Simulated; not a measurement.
## MoS$_{2}$: single-point calculation

MoS$_{2}$ (R3m, 3 atoms in the cell), computed with DFT r2SCAN, scalar-relativistic, plane waves, PAW, spin-polarised.

The structure derives from a Materials Project entry. It belongs to a series of runs on one base structure; here: structure listed in a database for this formula (R3m, No. 160).

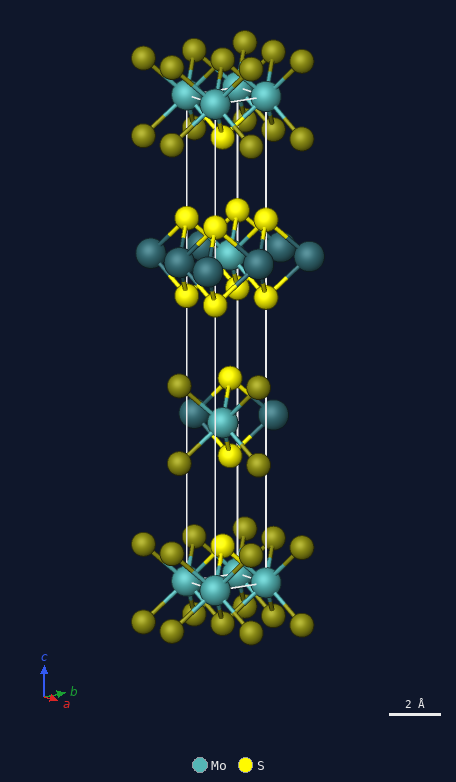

The input geometry (ball-and-stick view of the cell 3 times as large as that of the calculation, set on its symmetry axes, seen slightly off an axis; neighbours outside the cell are drawn fainter). Near neighbours in the crystal (not all of them lie inside the picture): Mo has 6 S at 2.41 Å; S has 3 Mo at 2.41 Å.

**Input**
```yaml
crystal:
  lattice:
    - [1.5921519155, 0.919229337, 6.4820983796]
    - [-1.5921519155, 0.919229337, 6.4820983796]
    - [0.0, -1.838458674, 6.4820983796]
  atoms:
    - { symbol: Mo, position: [0.99977504, 0.99977504, 0.99977504], spin: 1.0 }
    - { symbol: S, position: [0.41293022, 0.41293022, 0.41293022] }
    - { symbol: S, position: [0.25329574, 0.25329574, 0.25329574] }
basis:
  ecutwfc: 500
kpoints:
  mp_grid: { grid: [6, 6, 6] }
hamiltonian:
  xc: r2scan
scf:
  occupations: { method: gaussian, width: 0.1 }
  lower_state_search: "off"
output:
  forces: true
  stress: true
  eigenvalues: true
  populations: true
magnetization:
  spin_polarized: true
```

Hardware: 1 thread of Intel Xeon (Granite Rapids), 32 GiB of memory available, shared host.

Run as:
```bash
dft run input.yaml --threads 1 --pin off --max-ram 3072MiB --backend cpu --events-out ev --progress --plain --runs-dir out
```

**The program's output**
```
basis.fft_grid_basis auto: the FFT boxes are laid along the combinations [[1, 0, -1], [0, 1, -1], [0, 0, 1]] of the cell's own vectors, 3.184, 3.184 and 6.738 Å long. The dense box has 24×24×50 points. Along the cell's own vectors, as sized, it would have 50×50×50, 4.34 times as many. Of the 6 symmetry operations that the crystal satisfies within crystal.symmetry.tolerance (time reversal apart; of a slab, those that keep its plane) the dense box along the cell's own vectors carries 6, and the one as laid loses 4 of those. basis.fft_grid_basis: typed keeps the cell's own vectors: state it where this run's energies or levels are differenced outside the engine with another run's, or held beside a run that keeps those vectors.
Engine: dft, x86_64-unknown-linux-gnu
Pseudopotentials: kind: paw
Pseudopotential: Mo, paw, valence charge 14, recommended cutoff 500 eV (meta_gga), Mo.paw
Pseudopotential: S, paw, valence charge 6, recommended cutoff 500 eV (meta_gga), S.paw
Functional definition: r2SCAN
  parameter k0 = 0.174
  parameter k1 = 0.065
  parameter a1 = 4.9479
  exchange = r2scan_x(k0 = k0, k1 = k1, a1 = a1)
  correlation = r2scan_c
Crystal: 3 atoms, lattice volume = 56.921 Å³
Basis set: ecut = 500 eV, 1427 PW (Γ), FFT grids on a1−a3, a2−a3, a3, exchange–correlation on 96×96×200 points (64 copies of the dense FFT grid, shifted against one another)
Bands: 18, of which v1, the nominal top of the filled ones, is band 13 counted from 1 (12 counted from 0)
Symmetry: 6 space group operations
Space group: R3m (ITA 160), of the structure as read, at distance tolerance 3.8e-5 Å
Magnetic group: BNS 160.65 (UNI 1295), of the structure as read, at distance tolerance 3.8e-5 Å
k-points: 32 of 216 (time reversal used)
Non-local potential: Mo, projectors of the file, l = 0: 3, l = 1: 2, l = 2: 2, l = 3: 1
Non-local potential: S, projectors of the file, l = 0: 2, l = 1: 2, l = 2: 2
PAW form: soft (Blöchl's): semilocal exchange-correlation on the pseudo side does not see the compensation charge
PAW frozen core: Mo, regenerated for the run's functional (the file was generated under x = pbe(κ = 0.804, μ = 0.2195149727645171), c = pbe(β = 0.06672455060314922))
PAW frozen core: S, regenerated for the run's functional (the file was generated under x = pbe(κ = 0.804, μ = 0.2195149727645171), c = pbe(β = 0.06672455060314922))
PAW one-centre angular grid: Mo, 590 points (default); XC on 160 Gauss nodes
PAW one-centre angular grid: S, 302 points (default); XC on 160 Gauss nodes
Initial density: superposition of atomic densities (chi_scale 0.1, normalization cell)
Starting moments: Σ|m| = 1 μB on 1 of 3 sites
Initial wavefunctions: pseudopotential atomic-orbital guess
Functional: x = r2scan, c = r2scan; τ floored in thin density (d = 2e-4 eV/Å³)
SCF iter   1: F=-6777.870134 eV  HF=-6783.270334 eV  |F-HF|=5.40e0  |Δ(HF+E_count)|=         —  Δρ=6.46e-2 (↑6.46e-2 ↓3.11e-2)  dr2=6.84e0  dr2_τ=1.20e-1  dr2_m=3.51e-1  M=0.000 μB ∫|m|=0.276 μB  β_m=0.30  ethr=3.10e-3  ⟨swp⟩=6.0  Hψ=6565  notcnv=0
preconditioner: auto → none  [insulator: Δε(μ)=0.608 eV  Ē_g=10.160 eV  σ=0.100 eV  W_gap=1.00  n_scr=16 (ndim 8)  ℏωp=20.9 eV  f_vac=0.016  D(μ)=0.00/eV (n_scr^D=0)  ε∞_Penn≈5.2]
SCF iter   2: F=-6779.942665 eV  HF=-6782.483112 eV  |F-HF|=2.54e0  |Δ(HF+E_count)|=   7.87e-1  Δρ=3.31e-2 (↑1.90e-2 ↓3.31e-2)  dr2=3.08e0  dr2_τ=1.33e-1  dr2_m=1.60e-1  M=0.003 μB ∫|m|=0.317 μB  β_m=0.30  ethr=3.10e-3  ⟨swp⟩=3.6  Hψ=3313  notcnv=0  defer=62  κ⁻¹=1.0e0(r=1)
SCF iter   3: F=-6782.035190 eV  HF=-6782.092303 eV  |F-HF|=5.71e-2  |Δ(HF+E_count)|=   3.91e-1  Δρ=2.22e-2 (↑2.22e-2 ↓1.45e-2)  dr2=3.15e-1  dr2_τ=2.04e-2  dr2_m=9.43e-2  M=0.000 μB ∫|m|=0.238 μB  β_m=0.30  ethr=3.10e-3  ⟨swp⟩=2.9  Hψ=2421  notcnv=0  defer=61  κ⁻¹=1.6e-2(r=2)
SCF iter   4: F=-6782.142605 eV  HF=-6782.117516 eV  |F-HF|=2.51e-2  |Δ(HF+E_count)|=   2.52e-2  Δρ=1.27e-2 (↑1.03e-2 ↓1.27e-2)  dr2=4.43e-2  dr2_τ=4.81e-3  dr2_m=5.03e-2  M=0.000 μB ∫|m|=0.207 μB  β_m=0.30  ethr=1.21e-3  ⟨swp⟩=2.2  Hψ=2217  notcnv=0  defer=62  κ⁻¹=3.9e-4(r=3)
SCF iter   5: F=-6782.130578 eV  HF=-6782.143535 eV  |F-HF|=1.30e-2  |Δ(HF+E_count)|=   2.60e-2  Δρ=9.66e-3 (↑9.66e-3 ↓5.68e-3)  dr2=3.42e-2  dr2_τ=1.07e-3  dr2_m=2.87e-2  M=0.000 μB ∫|m|=0.169 μB  β_m=0.30  ethr=1.70e-4  ⟨swp⟩=2.4  Hψ=2258  notcnv=0  defer=62  κ⁻¹=2.5e-5(r=4)
SCF iter   6: F=-6782.156118 eV  HF=-6782.146876 eV  |F-HF|=9.24e-3  |Δ(HF+E_count)|=   3.34e-3  Δρ=5.76e-3 (↑5.39e-3 ↓5.76e-3)  dr2=2.30e-4  dr2_τ=5.23e-4  dr2_m=1.62e-2  M=0.000 μB ∫|m|=0.142 μB  β_m=0.30  ethr=1.32e-4  ⟨swp⟩=1.8  Hψ=1889  notcnv=0  defer=62  κ⁻¹=2.9e-6(r=5)
SCF iter   7: F=-6782.157079 eV  HF=-6782.151792 eV  |F-HF|=5.29e-3  |Δ(HF+E_count)|=   4.92e-3  Δρ=4.40e-3 (↑4.40e-3 ↓4.06e-3)  dr2=2.44e-4  dr2_τ=1.27e-4  dr2_m=9.32e-3  M=0.000 μB ∫|m|=0.119 μB  β_m=0.30  ethr=8.83e-7  ⟨swp⟩=2.2  Hψ=2226  notcnv=0  defer=62
Mixer restart at iter 7: flushing history
spin-set hold released at iteration 7 (site moments contracting): the magnetisation degrees of freedom join the quasi-Newton model from the next iteration; the mixer history was flushed
SCF iter   8: F=-6782.157793 eV  HF=-6782.154624 eV  |F-HF|=3.17e-3  |Δ(HF+E_count)|=   2.83e-3  Δρ=3.37e-3 (↑3.10e-3 ↓3.37e-3)  dr2=1.76e-4  dr2_τ=7.53e-5  dr2_m=5.45e-3  M=0.000 μB ∫|m|=0.099 μB  β_m=0.30  ethr=8.83e-7  ⟨swp⟩=2.9  Hψ=2161  notcnv=0  defer=62  κ⁻¹=1.0e0(r=1)
SCF iter   9: F=-6782.157747 eV  HF=-6782.157794 eV  |F-HF|=4.72e-5  |Δ(HF+E_count)|=   3.17e-3  Δρ=2.19e-3 (↑2.19e-3 ↓1.41e-3)  dr2=1.32e-3  dr2_τ=5.85e-5  dr2_m=1.68e-3  M=0.000 μB ∫|m|=0.068 μB  β_m=0.30  ethr=6.78e-7  ⟨swp⟩=2.9  Hψ=2365  notcnv=0  defer=62  κ⁻¹=3.1e-1(r=2)
SCF iter  10: F=-6782.159337 eV  HF=-6782.159147 eV  |F-HF|=1.90e-4  |Δ(HF+E_count)|=   1.35e-3  Δρ=4.93e-4 (↑4.70e-4 ↓4.93e-4)  dr2=1.06e-6  dr2_τ=1.30e-6  dr2_m=1.21e-4  M=0.000 μB ∫|m|=0.030 μB  β_m=0.30  ethr=6.78e-7  ⟨swp⟩=2.8  Hψ=2346  notcnv=0  defer=62  κ⁻¹=7.4e-4(r=3)
SCF iter  11: F=-6782.159463 eV  HF=-6782.159442 eV  |F-HF|=2.08e-5  |Δ(HF+E_count)|=   2.95e-4  Δρ=1.70e-4 (↑1.70e-4 ↓1.48e-4)  dr2=3.53e-6  dr2_τ=2.95e-7  dr2_m=1.29e-5  M=0.000 μB ∫|m|=0.010 μB  β_m=0.30  ethr=4.08e-9  ⟨swp⟩=4.1  Hψ=3202  notcnv=0  defer=62  κ⁻¹=3.2e-4(r=4)
SCF iter  12: F=-6782.159481 eV  HF=-6782.159477 eV  |F-HF|=3.71e-6  |Δ(HF+E_count)|=   3.52e-5  Δρ=6.01e-5 (↑6.01e-5 ↓5.21e-5)  dr2=6.83e-7  dr2_τ=4.54e-8  dr2_m=1.58e-6  M=0.000 μB ∫|m|=0.004 μB  β_m=0.30  ethr=4.08e-9  ⟨swp⟩=3.0  Hψ=2449  notcnv=0  defer=62  κ⁻¹=1.8e-4(r=5)
SCF iter  13: F=-6782.159483 eV  HF=-6782.159482 eV  |F-HF|=1.45e-6  |Δ(HF+E_count)|=   4.67e-6  Δρ=3.10e-5 (↑3.10e-5 ↓3.00e-5)  dr2=2.00e-8  dr2_τ=5.80e-9  dr2_m=4.82e-7  M=0.000 μB ∫|m|=0.002 μB  β_m=0.30  ethr=3.85e-10  ⟨swp⟩=9.9  Hψ=6518  notcnv=0  κ⁻¹=3.7e-5(r=6)
SCF iter  14: F=-6782.159484 eV  HF=-6782.159483 eV  |F-HF|=5.12e-7  |Δ(HF+E_count)|=   1.38e-6  Δρ=1.83e-5 (↑1.83e-5 ↓1.78e-5)  dr2=5.31e-9  dr2_τ=2.38e-9  dr2_m=1.70e-7  M=0.000 μB ∫|m|=0.001 μB  β_m=0.30  ethr=7.69e-11  ⟨swp⟩=6.0  Hψ=5381  notcnv=0  κ⁻¹=1.1e-5(r=7)
iter 15 did not close the SCF: its close was put off for a magnetic moment that had not settled (scf_convergence_deferred on its scf_iter line)
SCF iter  15: F=-6782.159484 eV  HF=-6782.159484 eV  |F-HF|=1.22e-8  |Δ(HF+E_count)|=   6.91e-7  Δρ=3.03e-6 (↑2.83e-6 ↓3.03e-6)  dr2=4.74e-10  dr2_τ=8.07e-11  dr2_m=4.40e-9  M=0.000 μB ∫|m|=0.000 μB  β_m=0.30  ethr=2.04e-11  ⟨swp⟩=6.0  Hψ=5480  notcnv=0  κ⁻¹=2.7e-7(r=8)
iter 16 did not close the SCF: its close was put off for a magnetic moment that had not settled (scf_convergence_deferred on its scf_iter line)
SCF iter  16: F=-6782.159484 eV  HF=-6782.159484 eV  |F-HF|=6.00e-9  |Δ(HF+E_count)|=   9.23e-9  Δρ=2.09e-6 (↑2.01e-6 ↓2.09e-6)  dr2=1.05e-10  dr2_τ=4.52e-11  dr2_m=2.16e-9  M=0.000 μB ∫|m|=0.000 μB  β_m=0.30  ethr=1.82e-12  ⟨swp⟩=1.0  Hψ=3583  notcnv=0  κ⁻¹=1.1e-7(r=8)
iter 17 did not close the SCF: its close was put off for a magnetic moment that had not settled (scf_convergence_deferred on its scf_iter line)
SCF iter  17: F=-6782.159484 eV  HF=-6782.159484 eV  |F-HF|=2.41e-10  |Δ(HF+E_count)|=   8.40e-9  Δρ=4.72e-7 (↑4.72e-7 ↓4.52e-7)  dr2=6.34e-11  dr2_τ=1.58e-12  dr2_m=9.82e-11  M=0.000 μB ∫|m|=0.000 μB  β_m=0.30  ethr=1.00e-12  ⟨swp⟩=1.0  Hψ=3912  notcnv=0  κ⁻¹=4.4e-9(r=8)
SCF iter  18: F=-6782.159484 eV  HF=-6782.159484 eV  |F-HF|=3.27e-11  |Δ(HF+E_count)|=  3.55e-10  Δρ=1.75e-7 (↑1.75e-7 ↓1.47e-7)  dr2=1.88e-12  dr2_τ=1.86e-13  dr2_m=1.32e-11  M=0.000 μB ∫|m|=0.000 μB  ethr=1.00e-12  ⟨swp⟩=1.0  Hψ=3463  notcnv=0
WARN: the starting moments were not kept: the SCF closed with an absolute magnetisation of 6.2e-6 μB, where they sum to 1 μB in size (1 site). That is at most 0.1 of that sum. Measured as dr2_m measures the in/out step, that magnetisation stands 5.9e-12 eV from none, at or under the dr2_threshold of 1.0e-7 eV: it is no larger than a step whose dr2_m would equal this threshold. The system may hold no moment; this SCF shows only that its start led to no more than that. To try another start: raise the starting moments (crystal.atoms[].spin, magnetization.per_species, magnetization.initial_magnetization, or on a non-collinear deck that types none of these the spinor_matrix: blocks that start its atoms; where the total moment is fixed, keep their sum and leave initial_magnetization as it is; typed ones take the place of any that the run laid by itself, positive ones on a crystal's lanthanoids without a Hubbard term where scf.initial_density.shell_occupations: [] is typed) or, if the notice of its spin-set hold's release reads "site moments contracting" or "site moments show no strong build", lengthen the hold (scf.mixing.spin_hold: { on: { confirm: 4 } }). Each may lead to a state that holds a moment. A second SCF, from the converged charge density, with the starting moments and any scf.initial_density.shell_occupations laid on it anew, would have followed, and was not run: the deck does not ask for one (magnetization.retry_lost_moments is false, the default). To let it run, set magnetization.retry_lost_moments: true and run the deck again, where that key's refused combinations let it; where memory then withholds it, that run's warning says so.
SCF 1 converged in 18 iterations: F = -6782.159484 eV  dr2 = 1.88e-12
  greatest PAW one-centre occupation: 0.996 electrons in one spin orbital (limit 2), on the Mo atom at site 0 (counted from 0), in its partial waves of l = 0
```

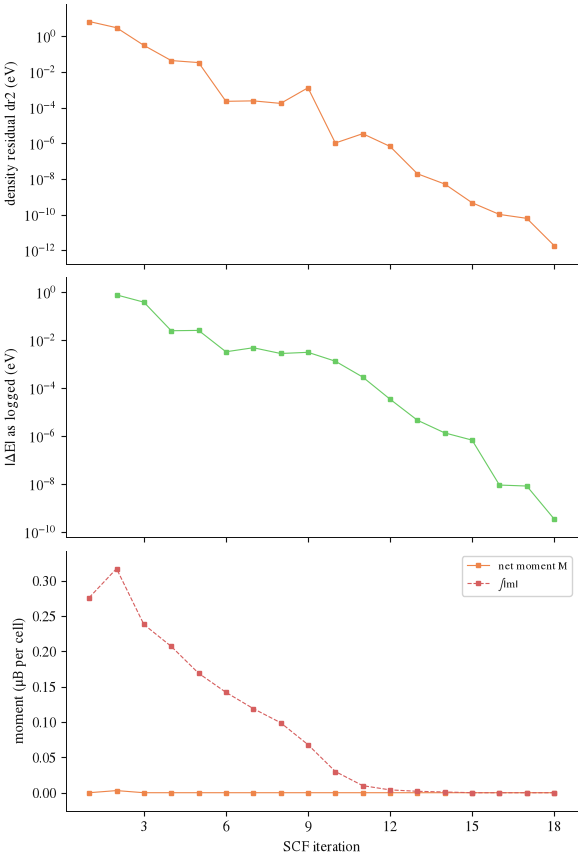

Convergence of the self-consistent field: density residual dr2, size of the energy change and magnetic moment against the SCF iteration. The residual falls unevenly and jumps up by a factor of two or more 2 times on the way down. The net moment stays at 0.0 μB per cell, and ∫|m| falls to zero.

```
this state was not tested for a lower state beside it, because the mixer in use, unlike msr1, does not test its closes by its own steps (another_mixer; see scf.mixing.algorithm and scf.lower_state_search)
SCF converged after 18 iterations
Magnetization: 0.0000 μB (13.0000 up, 13.0000 down)
Absolute magnetization: 0.0000 μB (∫|ρ↑−ρ↓|, with the PAW one-centre terms)
Spin contamination: 0.0000 ħ² per cell (⟨S²⟩ above its minimum at these occupations)
Per-site moments (μB) at R_I (Å): [(9.742913393311517e-7, 0.9924736809673961), (1.223900702145168e-7, 0.9925213576151553), (7.882207000063253e-8, 0.9924736809673961)]
Free energy (F): -6782.159484 eV
Harris-Foulkes:  -6782.159484 eV  (|F-HF|=3.27e-11)
Internal energy: -6782.159484 eV  (E = F + TS)
E sigma→0 (E₀):  -6782.159484 eV
Fermi energy:    10.277579 eV
--- Per-component energies (eV) ---
  E_band       = -200.316133
  E_kinetic    = 654.252318
  E_local      = -2202.890372  (includes V_loc(G=0)·N_el)
  E_nonlocal   = 198.415760
  E_hartree    = 861.987342
  E_xc         = -362.409346
  E_vxc        = -445.736617  (∫ρ·V_xc dr)
  E_paw        = -4435.808821  (= ΣΔE_a)
  E_vpaw       = -154.112924  (= ΣTr[D̂ρ^β])
  E_aug_tail   = 0.000009  (compensation charges beyond the density's cutoff)
  E_vtau       = 25.780977  (kinetic-family band-sum trace: ∫τ·v_τ [+ j·A + Jᵃ·Aᵃ] dr)
  E_ewald      = -1495.265637
  E_core_change = -0.440737  (= ΣΔE_core)
  E_smearing   = -0.000000  (= −TS)
  E_closure    = -0.000000  (closes the sum)
  Σ components = -6782.159484   (vs F -6782.159484, Δ=0.00e0)
--- Forces (eV/Å), atoms counted from 1 ---
  atom   1  Mo    -0.00000000    -0.00000000    -0.00218419
  atom   2  S     -0.00000000     0.00000000     0.01115105
  atom   3  S      0.00000000    -0.00000000    -0.00896853
  max |Σ_I F_I| component: 1.66e-6 eV/Å
--- Stress (GPa, compression-positive) ---
        0.092923       0.000000      -0.000000
        0.000000       0.092923       0.000000
       -0.000000       0.000000       0.122240
  P = ⅓ Tr σ = 0.1027 GPa (1.027 kbar)
--- Band table (eV; the first three rows and the last of 64) ---
  k-point 0 ↑: bands = ["-53.6996", "-27.0975", "-26.8860", "-26.8860", "-5.7322", "-4.1430", "2.9288", "6.3230", "6.3230", "7.4642", "7.4642", "8.1773", "8.8022", "12.0423", "12.0423", "12.3629", "12.3629", "15.7867"]
  k-point 1 ↑: bands = ["-53.6893", "-27.0770", "-26.9871", "-26.9089", "-5.3171", "-4.0027", "3.3760", "5.5619", "6.2732", "6.7439", "6.8953", "8.3845", "8.7167", "11.4591", "11.9682", "12.0740", "12.6474", "17.2437"]
  k-point 2 ↑: bands = ["-53.6688", "-27.1849", "-27.0358", "-26.9545", "-4.3528", "-3.6832", "3.5441", "4.7874", "4.9945", "6.0647", "7.6264", "7.6665", "8.1013", "11.4408", "11.5215", "13.0557", "13.3759", "17.2850"]
  k-point 31 ↓: bands = ["-53.6996", "-27.0975", "-26.8860", "-26.8860", "-5.5979", "-4.3742", "3.5997", "6.3156", "6.3156", "6.5242", "7.4786", "7.4786", "9.7156", "12.0911", "12.0911", "12.2939", "12.2939", "15.9107"]
--- Löwdin populations: 3 sites ---
  site symbol       q [e]    m [muB]
     0     Mo     13.6328     0.0000
     1      S      6.0836    -0.0000
     2      S      6.0818    -0.0000
  spilling = 0.007762 (of n_electrons = 26.000000)
```

**File populations.tsv**
```
# site	symbol	l	j	q_up	q_dn
# orbitals = lowdin
# n_electrons = 26.000000
# spilling = 0.007762
0	Mo	0_4S	-	0.983822	0.983822
0	Mo	0_5S	-	0.257223	0.257223
0	Mo	1_4P	-	2.996940	2.996940
0	Mo	2_4D	-	2.578417	2.578416
1	S	0_3S	-	0.882273	0.882273
1	S	1_3P	-	2.159514	2.159514
2	S	0_3S	-	0.882225	0.882225
2	S	1_3P	-	2.158687	2.158687
```

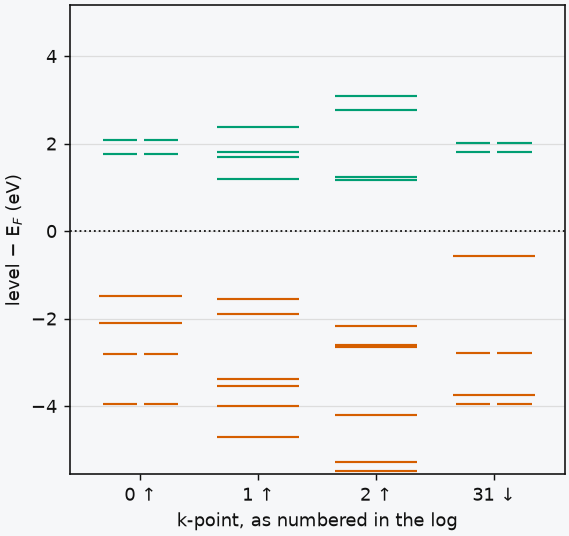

Kohn–Sham levels near the Fermi level (dotted) at the few k-points that the log prints; levels within 0.02 eV of each other stand side by side. Among these points the highest filled and lowest empty levels are 1.73 eV apart; the gap on the full mesh, 1.15 eV, has an edge at a point that isn't printed.

**Results in brief**

| quantity | value |
| --- | --- |
| outcome | converged |
| space group (tolerance 0.01 Å) | R3m (160) |
| electrons treated | 26 |
| free energy | −6782.1595 eV |
| Fermi energy | 10.278 eV |
| gap on the k-point mesh | 1.15 eV |
| net moment of the cell | 0.00 μB |
| integrated absolute moment | 0.00 μB |
| pressure | 0.10 GPa |
| largest force (length of the vector) | 0.011 eV/Å |
| wall time | 18 s |
| peak memory | 0.53 GiB |

**Remarks**

The electronic state found may not be the lowest one. The program warns: some starting moments were not kept; the state was not tested for a lower one.
